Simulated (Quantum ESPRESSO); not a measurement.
# Infrared spectrum of K₂Se from first principles

K₂Se (space group Fm3̄m, No. 225), with a = 7.407 Å. Zone-centre modes computed with LDA in Quantum ESPRESSO (a plane-wave cutoff of 544 eV and 6 × 6 × 6 k-points). Each line is drawn with a width of 4 cm⁻¹, chosen for the plot; the lines are those of transverse modes, and the longitudinal ones of polar modes lie higher.

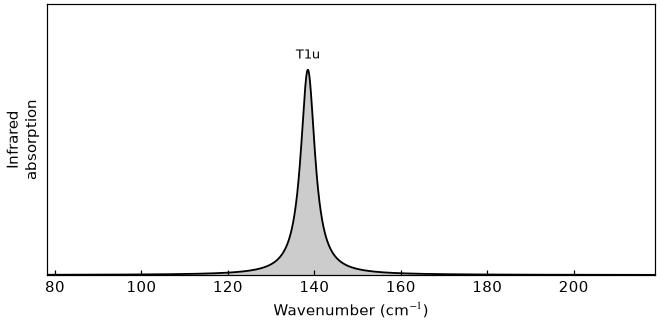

## Read from the plot

1. At which wavenumber is the strongest infrared line?
2. How many lines does the infrared spectrum show, counting those above 3 % of the strongest?

## Answers

1. 138.5 cm⁻¹.
2. One, although there are 6 optical modes at the zone centre.

| frequency (cm⁻¹) | modes | symmetry | infrared (strongest = 100) |
| --- | --- | --- | --- |
| 130.4 | 3 | T2g | 0 |
| 138.5 | 3 | T1u | 100 |

Measured cost of this study's runs, whether or not they are used above (LDA, K2Se, 3 atoms, k-mesh 6×6×6, cutoff 40 Ry), on shared hosts:

| program | run | hardware | wall time |
| --- | --- | --- | --- |
| Quantum ESPRESSO's pw.x | SCF | 4 MPI ranks of Arm Neoverse V2 | 11 s |
| Quantum ESPRESSO's ph.x | phonons by linear response | 4 MPI ranks of Arm Neoverse V2 | 2.3 min |
| Quantum ESPRESSO's dynmat.x | zone-centre modes, IR and Raman | 1 thread of Arm Neoverse V2 | 0.46 s |

Each time is that of one step. Some steps read the files of earlier runs, which need not all be listed here.

[This study's Quantum ESPRESSO runs used version 7.5.]
